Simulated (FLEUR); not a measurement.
## Magnetic state of NaFeO2 from several starts

Does NaFeO2 prefer parallel or opposed moments?

Method: PBEsol with U = 5.4 eV, J = 0.9 eV on Fe d; all-electron FLAPW, Dirac cores, scalar-relativistic bands, in FLEUR MaX-R8.1.

## (1) Starting point

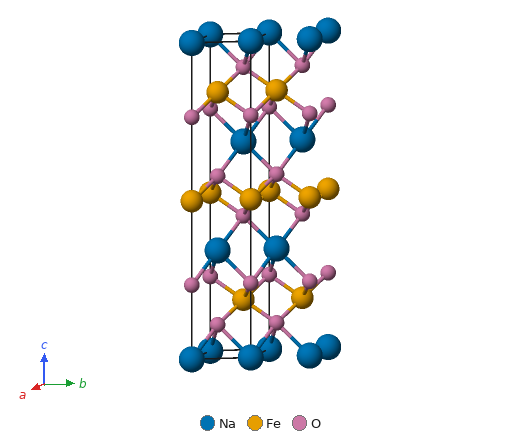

Start, viewed slightly off an axis; sodium blue, iron orange, oxygen pink. 1×2×1 cells are drawn. This picture shows the conventional cell, with its axes. Bonds to atoms that aren't drawn are left out. Some periodic images of atoms are drawn too.

The cell comes from a database of computed structures and need not be the stable phase.

## (2) Order 1, typed as ferro +

The parallel start is the test of whether parallel moments hold. A Hubbard U acts on the open shell, since semilocal functionals spread its electrons too much.

inpgen writes inp.xml from crystal.txt; cutoffs, mixing, functional, smearing and local orbitals are then set in the file. The k list default-1 (kpts.xml, not shown) is a Γ-centred 8×8×8 mesh; where the ranks do not divide the number of points, some are split in two of half the weight.

The input, inp.xml:

```
<?xml version="1.0" encoding="UTF-8" standalone="no"?>
<fleurInput fleurInputVersion="0.39">
   <comment>
      NaFeO2
   </comment>
   <calculationSetup>
      <cutoffs Kmax="4.38" Gmax="13.1" GmaxXC="13.1" numbands="0"/>
      <scfLoop itmax="130" minDistance="0.0001" maxIterBroyd="15" imix="Anderson" alpha="0.05" precondParam="0.0" spinf="2.0" sdNocoIR="T"/>
      <coreElectrons ctail="T" frcor="F" kcrel="0" coretail_lmax="0"/>
      <xcFunctional name="PBEs" relativisticCorrections="F"/>
      <magnetism jspins="2"/>
      <soc l_soc="F" theta="0.0" phi="0.0" spav="F"/>
      <expertModes spex="0" secvar="F"/>
      <geometryOptimization l_f="F" forcealpha="1.0" forcemix="BFGS" epsdisp="0.00001" epsforce="0.00001"/>
      <ldaU l_linMix="F" mixParam="0.05" spinf="1.0"/>
   </calculationSetup>
   <cell>
      <bzIntegration valenceElectrons="37.0" mode="hist" fermiSmearingEnergy="0.00183747">
         <kPointListSelection listName="default-1"/>
         <xi:include xmlns:xi="http://www.w3.org/2001/XInclude" href="kpts.xml"> </xi:include>
      </bzIntegration>
      <xi:include xmlns:xi="http://www.w3.org/2001/XInclude" href="sym.xml"> </xi:include>
      <bulkLattice scale="1.0">
         <bravaisMatrix>
            <row-1>    2.8516023809385609     1.6463734022510983    10.0855717271345586</row-1>
            <row-2>   -2.8516023809385609     1.6463734022510983    10.0855717271345586</row-2>
            <row-3>    0.0000000000000000    -3.2927468045021966    10.0855717271345586</row-3>
         </bravaisMatrix>
      </bulkLattice>
   </cell>
   <atomSpecies>
      <species name="Sodium (Na)" element="Na" atomicNumber="11">
         <mtSphere radius="2.8" gridPoints="925" logIncrement="0.012"/>
         <atomicCutoffs lmax="10" lnonsphr="8"/>
         <electronConfig flipSpins="F">
            <coreConfig>(1s1/2)</coreConfig>
            <valenceConfig>(2s1/2) (2p1/2) (2p3/2) (3s1/2)</valenceConfig>
            <stateOccupation state="(3s1/2)" spinUp="0.500000" spinDown="0.500000"/>
         </electronConfig>
         <energyParameters s="3" p="3" d="3" f="4"/>
         <lo type="SCLO" l="0" n="2" eDeriv="0"/>
         <lo type="SCLO" l="1" n="2" eDeriv="0"/>
      </species>
      <species name="Iron (Fe) 4.000" element="Fe" atomicNumber="26">
         <mtSphere radius="2.42" gridPoints="801" logIncrement="0.015"/>
         <atomicCutoffs lmax="10" lnonsphr="8"/>
         <electronConfig flipSpins="F">
            <coreConfig>(1s1/2) (2s1/2) (2p1/2) (2p3/2)</coreConfig>
            <valenceConfig>(3s1/2) (3p1/2) (3p3/2) (4s1/2) (3d3/2) (3d5/2)</valenceConfig>
            <stateOccupation state="(3d3/2)" spinUp="2.0" spinDown="0.4"/>
            <stateOccupation state="(3d5/2)" spinUp="3.0" spinDown="0.6"/>
         </electronConfig>
         <energyParameters s="4" p="4" d="3" f="4"/>
         <ldaU l="2" U="5.4" J="0.9" l_amf="F"/>
         <lo type="SCLO" l="0" n="3" eDeriv="0"/>
         <lo type="SCLO" l="1" n="3" eDeriv="0"/>
      </species>
      <species name="Oxygen (O)" element="O" atomicNumber="8">
         <mtSphere radius="1.37" gridPoints="453" logIncrement="0.023"/>
         <atomicCutoffs lmax="6" lnonsphr="4"/>
         <electronConfig flipSpins="F">
            <coreConfig>(1s1/2)</coreConfig>
            <valenceConfig>(2s1/2) (2p1/2) (2p3/2)</valenceConfig>
            <stateOccupation state="(2p1/2)" spinUp="0.666667" spinDown="0.666667"/>
            <stateOccupation state="(2p3/2)" spinUp="1.333333" spinDown="1.333333"/>
         </electronConfig>
         <energyParameters s="2" p="2" d="3" f="4"/>
      </species>
   </atomSpecies>
   <atomGroups>
      <atomGroup species="Sodium (Na)">
         <relPos label="                   1">.0000000000 .0000000000 .0000000000</relPos>
         <force calculate="T" relaxXYZ="TTT"/>
      </atomGroup>
      <atomGroup species="Iron (Fe) 4.000">
         <relPos label="                   2">1.000/2.000 1.000/2.000 1.000/2.000</relPos>
         <force calculate="T" relaxXYZ="TTT"/>
      </atomGroup>
      <atomGroup species="Oxygen (O)">
         <relPos label="                   3">-.2348611600 -.2348611600 -.2348611600</relPos>
         <relPos label="                   4">.2348611600 .2348611600 .2348611600</relPos>
         <force calculate="T" relaxXYZ="TTT"/>
      </atomGroup>
   </atomGroups>
   <output dos="F" band="F" slice="F">
      <bandDOS minEnergy="-.5*Htr" maxEnergy="0.5*Htr" sigma="0.015" storeEVData="T"/>
      <plotting iplot="0" polar="F">
         <plot TwoD="T" vec1="  1.0  0.0  0.0" vec2="  0.0  1.0  0.0" vec3="  0.0  0.0  1.0" zero="  0.0  0.0  0.0" file="plot"/>
      </plotting>
      <moessbauerParams electricFieldGradient="F" isomerShift="F" coreHyperfine="F" valenceHyperfine="F"/>
   </output>
</fleurInput>
```

The input, crystal.txt:

```
NaFeO2
&input film=F cartesian=F /
1.50900299457  0.87122328512  5.33705471700
-1.50900299457  0.87122328512  5.33705471700
0.00000000000  -1.74244657024  5.33705471700
1.8897261246
1.0 1.0 1.0

4
11 0.00000000000  0.00000000000  0.00000000000
26 0.50000000000  0.50000000000  0.50000000000 : 4.000
8 0.76513884000  0.76513884000  0.76513884000
8 0.23486116000  0.23486116000  0.23486116000

&kpt div1=8 div2=8 div3=8 gamma=T /
```

Run with:

```console
> OMP_NUM_THREADS=1 inpgen -f crystal.txt > inpgen.log  # inp.xml is then edited as shown
> OMP_NUM_THREADS=1 mpirun -n 4 fleur_MPI > fleur.log
```

Log:

```text
Welcome to FLEUR        (www.flapw.de)
      MaX-Release 8.1          (www.max-centre.eu)

 ========== k-point set info ==========
 Selected k-point list: default-1
 k-point list type: mesh
 0 x 0 x 0
 Number of k points: 68

 ------------Calculation Setup---------------------------
 Number of MPI-tasks      :            4
 Number of PE/node        :            4
 Number of OMP-threads    :            1
 k-points in parallel     :            4
 pe's per k-point         :            1
 No of k-point loops      :           17
 Eigenvalue solver        :       lapack
 Number of basis functions:          435
 Approximate size of matrices (H+S) per k-point:         0.003 GB
 --------------------------------------------------------
 no density matrix found ... skipping LDA+U
 Reset of history
 Iteration:     1   Distance:      28.84821301 me/bohr^3
 Iteration:     2   Distance:      24.93334845 me/bohr^3
 Iteration:     3   Distance:      20.84482761 me/bohr^3
 Iteration:     4   Distance:      12.20171365 me/bohr^3
 Iteration:     5   Distance:      12.41889321 me/bohr^3
 Iteration:     6   Distance:       3.36802710 me/bohr^3
 Iteration:     7   Distance:       2.78505865 me/bohr^3
 Iteration:     8   Distance:       2.65427444 me/bohr^3
 Iteration:     9   Distance:       0.93020504 me/bohr^3
 Iteration:    10   Distance:       0.48417538 me/bohr^3
 Iteration:    11   Distance:       0.23794280 me/bohr^3
 Iteration:    12   Distance:       0.09853719 me/bohr^3
 Iteration:    13   Distance:       0.04273464 me/bohr^3
 Iteration:    14   Distance:       0.02437843 me/bohr^3
 Iteration:    15   Distance:       0.00703567 me/bohr^3
 Iteration:    16   Distance:       0.00587543 me/bohr^3
 Iteration:    17   Distance:       0.00530638 me/bohr^3
 Iteration:    18   Distance:       0.00381298 me/bohr^3
 Iteration:    19   Distance:       0.00310706 me/bohr^3
 Iteration:    20   Distance:       0.00092361 me/bohr^3
 Iteration:    21   Distance:       0.00020054 me/bohr^3
 Iteration:    22   Distance:       0.00014961 me/bohr^3
 Iteration:    23   Distance:       0.00003087 me/bohr^3

 ********************************************************************
 Run finished successfully
 Stop message:
   all done
 ********************************************************************

--- out.xml (last complete iteration) ---
<iteration numberForCurrentRun="   23" overallNumber="   23">
         [... left out ...]
         <bandgap value="1.6292212969" units="eV"/>
         <sumValenceSingleParticleEnergies value="-17.6344581148" units="Htr"/>
         <FermiEnergy value="0.3807056981" units="Htr"/>
         <valenceDensity>
            <mtCharges spin="1">
               <mtCharge atomType="1" total="4.4443986" s="1.1062303" p="3.1520276" d="0.1136628" f="0.0461685"/>
               <mtCharge atomType="2" total="9.5622155" s="1.2052347" p="3.2717996" d="4.9977325" f="0.0615777"/>
               <mtCharge atomType="3" total="2.3160856" s="0.6863735" p="1.6270004" d="0.0023524" f="0.0002982"/>
            </mtCharges>
            <mtCharges spin="2">
               <mtCharge atomType="1" total="4.4035755" s="1.0956264" p="3.1390939" d="0.1058602" f="0.0406979"/>
               <mtCharge atomType="2" total="5.3047940" s="1.1787572" p="3.2496431" d="0.7972458" f="0.0571430"/>
               <mtCharge atomType="3" total="2.0475794" s="0.6696883" p="1.3765737" d="0.0012146" f="0.0000799"/>
            </mtCharges>
            <spinDependentCharge spin="1" total="21.0000000" interstitial="2.3612146" mtSpheres="18.6387854"/>
            <spinDependentCharge spin="2" total="16.0000000" interstitial="2.1964716" mtSpheres="13.8035284"/>
            <totalCharge value="37.0000000000"/>
         </valenceDensity>
         [... left out ...]
         <allElectronCharges>
            <spinDependentCharge spin="1" total="29.0000000" interstitial="2.3612160" mtSpheres="26.6387840"/>
            <spinDependentCharge spin="2" total="24.0000000" interstitial="2.1964730" mtSpheres="21.8035270"/>
            <totalCharge value="52.9999999982"/>
         </allElectronCharges>
         <magneticMomentsInMTSpheres units="muBohr">
            <globalMagMoment atomType="1" vec="0.00000   0.00000   0.04082"/>
            <localMagMoment atomType="1" vec="0.00000   0.00000   0.04082"/>
            <globalMagMoment atomType="2" vec="0.00000   0.00000   4.25742"/>
            <localMagMoment atomType="2" vec="0.00000   0.00000   4.25742"/>
            <globalMagMoment atomType="3" vec="0.00000   0.00000   0.26851"/>
            <localMagMoment atomType="3" vec="0.00000   0.00000   0.26851"/>
         </magneticMomentsInMTSpheres>
         <moessbauerParams unitsHFF="kG" unitsIS="e/bohr^3" unitsEFG="Htr/bohr^2">
         </moessbauerParams>
         <totalEnergy value="    -1583.6941452166" units="Htr">
            <sumOfEigenvalues value="     -886.5426015562">
               <coreElectrons value="-868.9081434413"/>
               <valenceElectrons value="-17.6344581148"/>
            </sumOfEigenvalues>
            <densityCoulombPotentialIntegral value="-2375.1687995373"/>
            <densityEffectivePotentialIntegral value="-2486.7422155041"/>
            <chargeDenXCDenIntegral value="-85.3768772782"/>
            <FockExchangeEnergyValence value="0.0000000000"/>
            <FockExchangeEnergyCore value="0.0000000000"/>
            <atomTypeDependentContributions atomType="1">
               <electronNucleiInteractionDifferentMTs value="195.5041122015"/>
               <MadelungTerm value="-3.0514964754"/>
            </atomTypeDependentContributions>
            <atomTypeDependentContributions atomType="2">
               <electronNucleiInteractionDifferentMTs value="1518.1758170767"/>
               <MadelungTerm value="-11.2476379224"/>
            </atomTypeDependentContributions>
            <atomTypeDependentContributions atomType="3">
               <electronNucleiInteractionDifferentMTs value="171.5637203532"/>
               <MadelungTerm value="-11.8194180925"/>
            </atomTypeDependentContributions>
            <dftUCorrection value="-0.4297200040"/>
            <tkbTimesEntropy value="0.0000000000"/>
            <freeEnergy value="-1583.6941452166"/>
            <extrapolationTo0K value="-1583.6941452166"/>
         </totalEnergy>
         <ldaUDensityMatrix>
            <densityMatrixFor spin="1" atomType="2" uIndex="1" l="2" U="5.40000000" J="0.90000000">
               (+0.99937,+0.00000) (+0.00000,+0.00000) (+0.00000,+0.00000) (+0.00000,-0.02422) (+0.00000,+0.00000)
               (+0.00000,+0.00000) (+1.00998,+0.00000) (+0.00000,+0.00000) (+0.00000,+0.00000) (+0.00000,+0.02422)
               (+0.00000,+0.00000) (+0.00000,+0.00000) (+0.97903,+0.00000) (+0.00000,+0.00000) (+0.00000,+0.00000)
               (+0.00000,+0.02422) (+0.00000,+0.00000) (+0.00000,+0.00000) (+1.00998,+0.00000) (+0.00000,+0.00000)
               (+0.00000,+0.00000) (+0.00000,-0.02422) (+0.00000,+0.00000) (+0.00000,+0.00000) (+0.99937,+0.00000)
            </densityMatrixFor>
            <densityMatrixFor spin="2" atomType="2" uIndex="1" l="2" U="5.40000000" J="0.90000000">
               (+0.15513,+0.00000) (+0.00000,+0.00000) (+0.00000,+0.00000) (+0.00000,-0.11243) (+0.00000,+0.00000)
               (+0.00000,+0.00000) (+0.21088,+0.00000) (+0.00000,+0.00000) (+0.00000,+0.00000) (+0.00000,+0.11243)
               (+0.00000,+0.00000) (+0.00000,+0.00000) (+0.06524,+0.00000) (+0.00000,+0.00000) (+0.00000,+0.00000)
               (+0.00000,+0.11243) (+0.00000,+0.00000) (+0.00000,+0.00000) (+0.21088,+0.00000) (+0.00000,+0.00000)
               (+0.00000,+0.00000) (+0.00000,-0.11243) (+0.00000,+0.00000) (+0.00000,+0.00000) (+0.15513,+0.00000)
            </densityMatrixFor>
         </ldaUDensityMatrix>
         <ldaUDensityMatrixConvergence>
            <distance spin="1" distance="0.000000"/>
            <distance spin="2" distance="0.000000"/>
         </ldaUDensityMatrixConvergence>
         <densityConvergence units="me/bohr^3">
            <chargeDensity spin="1" distance="0.0000216851"/>
            <chargeDensity spin="2" distance="0.0000210422"/>
            <overallChargeDensity distance="0.0000295522"/>
            <spinDensity distance="0.0000308659"/>
         </densityConvergence>
      </iteration>
```

Elapsed: 40 s, on 4 MPI ranks of AMD EPYC 9R45, shared host; peak memory 0.35 GiB.

Spin moment in the muffin-tin sphere by atom:

```
atom  spin moment in the muffin-tin sphere (μB)
 Na1                                       0.04
 Fe2                                       4.26
  O3                                       0.27
  O4                                       0.27
```

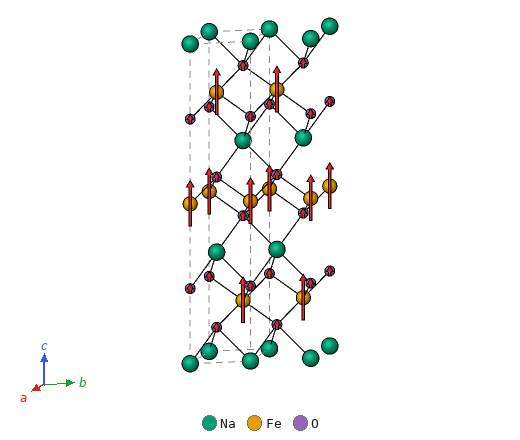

Spin moment in the muffin-tin sphere as arrows, the longest 4.26 μB. Up and down stand for the sign. Arrows give size and sign along the axis of quantisation, drawn up and down the page. Each arrow also spans its atom, so small moments look longer than they are. Bonds to atoms that aren't drawn are left out. 1×2×1 conventional cells are drawn. Some periodic images of atoms are drawn too.

This step gave:

| Quantity | Value |
| --- | --- |
| free energy | -43094.5131 eV |
| program's band gap on this mesh (in a metal only a level spacing) | 1.629 eV |
| magnetization | 5 μB |
| final state | ferromagnetic |

After 23 cycles the largest moment stands at 4.26 μB.

(Continued in part 2 of 3.)

[Logs and program files are shortened in this print: banners, set-up blocks, solver, clock and traceback lines can be left out without a mark of their own.]

[Logs are printed without paths, hosts, clocks, repeated set-up lines and the standing remarks that a program may print on its own settings, such as how far it seeks lower states.]

[Hosts, paths, dates, database ids (printed as entryN), source tags and the programs' standing remarks are cut or masked in the printed files.]

[Where a cell is said to come from a database of computed structures, the database is the Materials Project.]
